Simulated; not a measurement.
**Ge2H4 (singlet): correlated methods under varied settings at distance Ge1–Ge2 = 2.059 Å**

What do other methods, bases and active spaces give for Ge2H4 (singlet) at this geometry, and how long do they take?

The runs use an electronic-structure code, Gaussian basis; the settings change from run to run.

## 1. What is computed

The geometry derives from a PBE0/def2-TZVP stationary point (not a proven minimum). One bond is set to the value named and the two fragments are kept rigid. No spin-orbit coupling is included. The filled d shell of Ge may be among the frozen orbitals whatever the setting's name suggests; the logs give the count.

6 atoms, charge 0, spin multiplicity 1.

Atoms are counted from 1 here; the program's logs count them from 0.

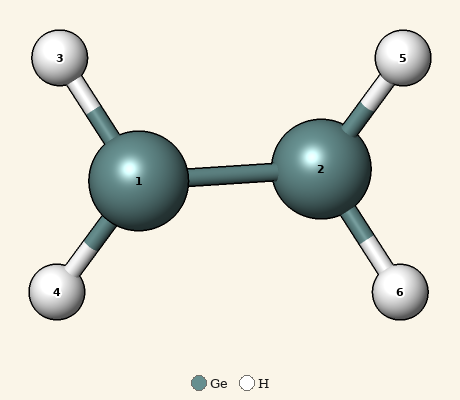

The geometry (germanium teal, hydrogen white); atoms are numbered from 1 in the order of the file.

## 2. BCCD on RHF/def2-mTZVP

in.yaml

```yaml
crystal:
  periodic: [false, false, false]
  atoms:
    - {symbol: Ge, position_ang: [-0.044086, 0.000000, 1.028556]}
    - {symbol: Ge, position_ang: [0.044086, 0.000000, -1.028556]}
    - {symbol: H, position_ang: [0.480033, -1.257455, 1.745329]}
    - {symbol: H, position_ang: [0.480033, 1.257455, 1.745329]}
    - {symbol: H, position_ang: [-0.480033, -1.257455, -1.745329]}
    - {symbol: H, position_ang: [-0.480033, 1.257455, -1.745329]}
basis:
  gaussian: {orbitals: def2-mTZVP}
magnetization: {spin_polarized: false}
correlation: {method: bccd, electrons: outside_noble_gas, diis_vectors: 1}
```

Command:

```console
$ dft run in.yaml --threads 1 --pin off --events-out ev --progress --plain --max-ram 2393MiB
```

The program printed:

```text
Functional definition: HF
  name "HF"
  cite "Fock, Z. Phys. 61, 126 (1930) doi:10.1007/BF01340294"
  parent pbe
  exchange = exact_x
  correlation = 0
824 factors; integrals over basis functions are off by at most 5.3e-4 eV
mean field evaluation 1: about -113007.4427 eV, gradient 1.2e1 eV
mean field evaluation 2: about -113007.4426 eV, gradient 1.2e1 eV
mean field evaluation 4: about -113008.1537 eV, gradient 2.5e0 eV
mean field evaluation 8: about -113008.1643 eV, gradient 2.2e-4 eV
mean field evaluation 16: about -113008.1647 eV, gradient 5.2e-2 eV
mean field -113008.16429857 eV, -4152.9734382874 hartree, gradient 1.0e-6 eV, S^2 0.000000; 1 other end points of the search recorded, 0 dependent functions left out; unrestricted orbitals would lower it
28 core orbitals not correlated: weight in the atoms' cores, before any rotation towards them, 0.999 or more for the frozen orbitals, at most 0.001 for the correlated occupied ones
reference -113008.16429857 eV, -4152.9734382874 hartree; 6, 6 occupied and 50, 50 virtual orbitals, 824 factors
second order -4.62421248 eV of doubles, -0.00000000 eV of singles
cycle   1  -5.29722882 eV  change   -6.7e-1 eV  update   8.2e-2
cycle   2  -5.59905306 eV  change   -3.0e-1 eV  update   3.3e-2
cycle   3  -5.62349655 eV  change   -2.4e-2 eV  update   1.1e-2
cycle   4  -5.62542742 eV  change   -1.9e-3 eV  update   3.7e-3
cycle   5  -5.62157984 eV  change    3.8e-3 eV  update   1.5e-3
cycle   6  -5.62130689 eV  change    2.7e-4 eV  update   5.1e-4
cycle   7  -5.62082210 eV  change    4.8e-4 eV  update   2.1e-4
cycle   8  -5.62080235 eV  change    2.0e-5 eV  update   9.8e-5
cycle   9  -5.62074152 eV  change    6.1e-5 eV  update   4.8e-5
cycle  10  -5.62074822 eV  change   -6.7e-6 eV  update   2.3e-5
cycle  11  -5.62074144 eV  change    6.8e-6 eV  update   1.2e-5
Total energy: -113013.78504001 eV, -4153.1799967255 hartree
```

Run time: 2.9 s. Hardware: 1 thread of Arm Neoverse V1, shared host.

From the report: correlation -5.6207 eV; largest double amplitude 0.17.

## 3. BCCD/cc-pVDZ

Edit in.yaml of step 2 so:

```diff
@@ -10,4 +10,6 @@
 basis:
-  gaussian: {orbitals: def2-mTZVP}
+  gaussian: {orbitals: cc-pVDZ, fitting: {mean_field: def2-universal-jkfit}}
 magnetization: {spin_polarized: false}
-correlation: {method: bccd, electrons: outside_noble_gas, diis_vectors: 1}
+hamiltonian: {xc: {name: B3LYP}}
+correlation: {method: bccd, electrons: outside_noble_gas}
+accuracy: high
```

Launched as before.

The program printed, shortened:

```text
Functional definition: B3LYP
  name "B3LYP"
  cite "Stephens, Devlin, Chabalowski & Frisch, J. Phys. Chem. 98, 11623 (1994) doi:10.1021/j100096a001"
  cite "Becke, Phys. Rev. A 38, 3098 (1988) doi:10.1103/PhysRevA.38.3098"
  cite "Lee, Yang & Parr, Phys. Rev. B 37, 785 (1988) doi:10.1103/PhysRevB.37.785"
  cite "Vosko, Wilk & Nusair, Can. J. Phys. 58, 1200 (1980) doi:10.1139/p80-159"
[...]
604 factors; integrals over basis functions are off by at most 3.5e-1 eV
[...]
mean field -113100.80810802 eV, -4156.3780354886 hartree, gradient 1.1e-8 eV, S^2 0.000000; 0 other end points of the search recorded, 0 dependent functions left out
28 core orbitals not correlated: weight in the atoms' cores, before any rotation towards them, 0.998 or more for the frozen orbitals, at most 0.001 for the correlated occupied ones
reference -113006.03797904 eV, -4152.8952974862 hartree; 6, 6 occupied and 40, 40 virtual orbitals, 604 factors
second order -5.44043530 eV of doubles, -0.27132348 eV of singles
cycle   1  -6.32258007 eV  change   -6.2e-1 eV  update   7.0e-2
[...]
cycle  24  -6.61041118 eV  change  -3.4e-10 eV  update  2.2e-10
Total energy: -113012.64839022 eV, -4153.1382256164 hartree
```

Wall time 7.5 s (1 thread of Arm Neoverse V1, shared host).

From the report: correlation -6.6104 eV; largest double amplitude 0.17.

## 4. CCSDT on UHF/STO-3G

Edit in.yaml of step 3 so:

```diff
@@ -10,6 +10,6 @@
 basis:
-  gaussian: {orbitals: cc-pVDZ, fitting: {mean_field: def2-universal-jkfit}}
-magnetization: {spin_polarized: false}
-hamiltonian: {xc: {name: B3LYP}}
-correlation: {method: bccd, electrons: outside_noble_gas}
-accuracy: high
+  gaussian: {orbitals: STO-3G}
+magnetization: {spin_polarized: true, initial_magnetization: 0}
+correlation: {method: ccsdt, electrons: outside_noble_gas}
+scf: {omitted_lower_state_checks: [cluster_reference]}
+output: {forces: true}
```

Same command.

The program printed, shortened:

```text
Functional definition: HF
  name "HF"
  cite "Fock, Z. Phys. 61, 126 (1930) doi:10.1007/BF01340294"
  parent pbe
[...]
534 factors; integrals over basis functions are off by at most 3.3e-8 eV
[...]
mean field -111724.23049514 eV, -4105.7897412931 hartree, gradient 2.4e-6 eV, S^2 0.525085; 4 other end points of the search recorded, 0 dependent functions left out
28 core orbitals not correlated, not the lowest: weight in the atoms' cores, before any rotation towards them, 0.892 or more for the frozen orbitals, at most 0.090 for the correlated occupied ones
reference -111724.23049514 eV, -4105.7897412931 hartree; 6, 6 occupied and 6, 6 virtual orbitals, 534 factors
second order -1.59646765 eV of doubles, -0.00000000 eV of singles
cycle   1  -2.12593898 eV  change   -5.3e-1 eV  update   8.2e-2
[...]
cycle  14  -2.96824375 eV  change   -4.4e-7 eV  update   9.5e-7
[...]
Total energy: -111727.19873889 eV, -4105.8988222388 hartree
Atom 0 at    -0.044086     0.000000     1.028556 Å, force     1.392016    -0.000000     2.626320 eV/Å
Atom 1 at     0.044086     0.000000    -1.028556 Å, force    -1.392016     0.000000    -2.626320 eV/Å
Atom 2 at     0.480033    -1.257455     1.745329 Å, force    -0.586822     1.228953    -0.521675 eV/Å
Atom 3 at     0.480033     1.257455     1.745329 Å, force    -0.586822    -1.228953    -0.521675 eV/Å
Atom 4 at    -0.480033    -1.257455    -1.745329 Å, force     0.586822     1.228953     0.521675 eV/Å
Atom 5 at    -0.480033     1.257455    -1.745329 Å, force     0.586822    -1.228953     0.521675 eV/Å
Dipole moment:    -0.000000    -0.000000     0.000000 e Å
Checks for a lower state left out: cluster_reference
```

Wall time 3.5 s (1 thread of Arm Neoverse V1, shared host).

From the report: ⟨S²⟩ of the determinant 0.525 (pure singlet: 0.00); correlation -2.9682 eV; T1 0.082; largest double amplitude 0.34. The determinant is far from a pure spin state, so its energy mixes those of several spin states (harmless only where they are near-degenerate, as at dissociation).

## 5. CCSD on UHF/cc-pVDZ

Edit in.yaml of step 4 so:

```diff
@@ -10,6 +10,5 @@
 basis:
-  gaussian: {orbitals: STO-3G}
+  gaussian: {orbitals: cc-pVDZ}
 magnetization: {spin_polarized: true, initial_magnetization: 0}
-correlation: {method: ccsdt, electrons: outside_noble_gas}
-scf: {omitted_lower_state_checks: [cluster_reference]}
+correlation: {method: ccsd, electrons: outside_noble_gas}
 output: {forces: true}
```

Launched as before.

The program printed, shortened:

```text
Functional definition: HF
  name "HF"
  cite "Fock, Z. Phys. 61, 126 (1930) doi:10.1007/BF01340294"
  parent pbe
[...]
826 factors; integrals over basis functions are off by at most 7.9e-4 eV
[...]
mean field -113006.82560766 eV, -4152.9242423039 hartree, gradient 3.8e-6 eV, S^2 0.388520; 6 other end points of the search recorded, 0 dependent functions left out
determinant -113006.82560766 eV, -4152.9242423039 hartree, with singles and doubles -113012.97097262 eV, -4153.1500803008 hartree
determinant -113003.40636194 eV, -4152.7985873413 hartree, with singles and doubles -113010.43867383 eV, -4153.0570200368 hartree
determinant -113006.72910338 eV, -4152.9206958370 hartree, with singles and doubles -113013.00324583 eV, -4153.1512663195 hartree
determinant -113006.82560766 eV, -4152.9242423039 hartree, with singles and doubles -113012.97740471 eV, -4153.1503166759 hartree
[...]
reference -113006.72910338 eV, -4152.9206958369 hartree; 6, 6 occupied and 40, 40 virtual orbitals, 826 factors
second order -5.16951432 eV of doubles, -0.00000000 eV of singles
cycle   1  -6.27409907 eV  change   -4.1e-6 eV  update   1.5e-6
[...]
Total energy: -113013.00320244 eV, -4153.1512647250 hartree
Atom 0 at    -0.044086     0.000000     1.028556 Å, force     0.185881     0.000000     5.505874 eV/Å
Atom 1 at     0.044086     0.000000    -1.028556 Å, force    -0.185881    -0.000000    -5.505874 eV/Å
Atom 2 at     0.480033    -1.257455     1.745329 Å, force    -0.085524    -0.064082     0.141016 eV/Å
Atom 3 at     0.480033     1.257455     1.745329 Å, force    -0.085524     0.064082     0.141016 eV/Å
Atom 4 at    -0.480033    -1.257455    -1.745329 Å, force     0.085524    -0.064082    -0.141016 eV/Å
Atom 5 at    -0.480033     1.257455    -1.745329 Å, force     0.085524     0.064082    -0.141016 eV/Å
Dipole moment:    -0.000000     0.000000     0.000000 e Å
```

Wall time 20 s (1 thread of Arm Neoverse V1, shared host).

From the report: ⟨S²⟩ of the determinant 0.000 (pure singlet: 0.00); correlation -6.2741 eV; T1 0.015; largest double amplitude 0.17.

## 6. CCSD/cc-pVDZ

Edit in.yaml of step 5 so:

```diff
@@ -12,2 +12,3 @@
 magnetization: {spin_polarized: true, initial_magnetization: 0}
+hamiltonian: {xc: {name: r2SCAN}}
 correlation: {method: ccsd, electrons: outside_noble_gas}
```

Launched as before.

The program printed, shortened:

```text
Functional definition: r2SCAN
  name "r2SCAN"
  cite "Furness, Kaplan, Ning, Perdew & Sun, J. Phys. Chem. Lett. 11, 8208 (2020) doi:10.1021/acs.jpclett.0c02405"
  cite "Furness, Kaplan, Ning, Perdew & Sun, J. Phys. Chem. Lett. 11, 9248 (2020) doi:10.1021/acs.jpclett.0c03077"
  parent r2scan
[...]
826 factors; integrals over basis functions are off by at most 7.9e-4 eV
[...]
mean field -113097.54721776 eV, -4156.2581999820 hartree, gradient 3.4e-6 eV, S^2 0.000000; 2 other end points of the search recorded, 0 dependent functions left out
28 core orbitals not correlated: weight in the atoms' cores, before any rotation towards them, 0.998 or more for the frozen orbitals, at most 0.001 for the correlated occupied ones
reference -113005.87292681 eV, -4152.8892319284 hartree; 6, 6 occupied and 40, 40 virtual orbitals, 826 factors
second order -5.48261672 eV of doubles, -0.33543250 eV of singles
cycle   1  -6.39123138 eV  change   -5.8e-1 eV  update   6.9e-2
[...]
cycle  12  -6.67893430 eV  change    2.9e-7 eV  update   2.5e-7
[...]
Total energy: -113012.55186111 eV, -4153.1346782369 hartree
Atom 0 at    -0.044086     0.000000     1.028556 Å, force     0.192858     0.000000     5.516743 eV/Å
Atom 1 at     0.044086     0.000000    -1.028556 Å, force    -0.192858     0.000000    -5.516743 eV/Å
Atom 2 at     0.480033    -1.257455     1.745329 Å, force    -0.085941    -0.073462     0.147476 eV/Å
Atom 3 at     0.480033     1.257455     1.745329 Å, force    -0.085941     0.073462     0.147476 eV/Å
Atom 4 at    -0.480033    -1.257455    -1.745329 Å, force     0.085941    -0.073462    -0.147476 eV/Å
Atom 5 at    -0.480033     1.257455    -1.745329 Å, force     0.085941     0.073462    -0.147476 eV/Å
Dipole moment:    -0.000000    -0.000000     0.000000 e Å
```

Run time: 26 s. Hardware: 1 thread of Arm Neoverse V1, shared host.

From the report: ⟨S²⟩ of the determinant 0.000 (pure singlet: 0.00); correlation -6.6789 eV; T1 0.021; largest double amplitude 0.17. The orbitals are Kohn-Sham ones, so correlation energy and T1 don't compare with those on Hartree-Fock orbitals.

## 7. CCSDTQ on UHF/STO-3G

Edit in.yaml of step 6 so:

```diff
@@ -10,6 +10,4 @@
 basis:
-  gaussian: {orbitals: cc-pVDZ}
+  gaussian: {orbitals: STO-3G}
 magnetization: {spin_polarized: true, initial_magnetization: 0}
-hamiltonian: {xc: {name: r2SCAN}}
-correlation: {method: ccsd, electrons: outside_noble_gas}
-output: {forces: true}
+correlation: {method: ccsdtq, electrons: outside_noble_gas}
```

Launched as before.

The program printed, shortened:

```text
Functional definition: HF
  name "HF"
  cite "Fock, Z. Phys. 61, 126 (1930) doi:10.1007/BF01340294"
  parent pbe
[...]
534 factors; integrals over basis functions are off by at most 3.3e-8 eV
[...]
mean field -111724.23049514 eV, -4105.7897412931 hartree, gradient 2.4e-6 eV, S^2 0.525085; 5 other end points of the search recorded, 0 dependent functions left out
determinant -111724.23049514 eV, -4105.7897412931 hartree, with singles and doubles -111727.11635434 eV, -4105.8957946626 hartree
determinant -111723.94631913 eV, -4105.7792980172 hartree, with singles and doubles -111727.15973539 eV, -4105.8973888869 hartree
28 core orbitals not correlated, not the lowest: weight in the atoms' cores, before any rotation towards them, 0.892 or more for the frozen orbitals, at most 0.090 for the correlated occupied ones
reference -111724.23049514 eV, -4105.7897412931 hartree; 6, 6 occupied and 6, 6 virtual orbitals, 534 factors
second order -1.59646765 eV of doubles, -0.00000000 eV of singles
cycle   1  -2.12593893 eV  change   -5.3e-1 eV  update   8.2e-2
[...]
cycle  16  -2.97162236 eV  change    4.6e-7 eV  update   2.5e-7
Total energy: -111727.20211750 eV, -4105.8989464006 hartree
```

It took 37 s on 1 thread of Arm Neoverse V1, shared host; peak memory 0.56 GiB.

From the report: ⟨S²⟩ of the determinant 0.525 (pure singlet: 0.00); correlation -2.9716 eV; T1 0.082; largest double amplitude 0.34. The determinant is far from a pure spin state, so its energy mixes those of several spin states (harmless only where they are near-degenerate, as at dissociation).

## 8. The runs in one table

| level | correlated | functions | energy (eV) | time |
| --- | --- | --- | --- | --- |
| BCCD on RHF/def2-mTZVP | outside noble gas | 84 | -113013.7850 | 2.9 s |
| BCCD/cc-pVDZ (on B3LYP orbitals) | outside noble gas | 74 | -113012.6484 | 7.5 s |
| CCSDT on UHF/STO-3G | outside noble gas | 40 | -111727.1987 | 3.5 s |
| CCSD on UHF/cc-pVDZ | outside noble gas | 74 | -113013.0032 | 20 s |
| CCSD/cc-pVDZ (on r2SCAN orbitals) | outside noble gas | 74 | -113012.5519 | 26 s |
| CCSDTQ on UHF/STO-3G | outside noble gas | 40 | -111727.2021 | 37 s |

## 9. Outcome

| quantity | value |
| --- | --- |
| runs | 6 |
| quickest | BCCD on RHF/def2-mTZVP, 2.9 s |
| slowest | CCSDTQ on UHF/STO-3G, 37 s |

**Reading.** Total energies in different bases, with other cores or another treatment of relativity can't be set against each other. CCSDTQ on UHF/STO-3G took 13 times as long as BCCD on RHF/def2-mTZVP; the jobs differ in more than the method.
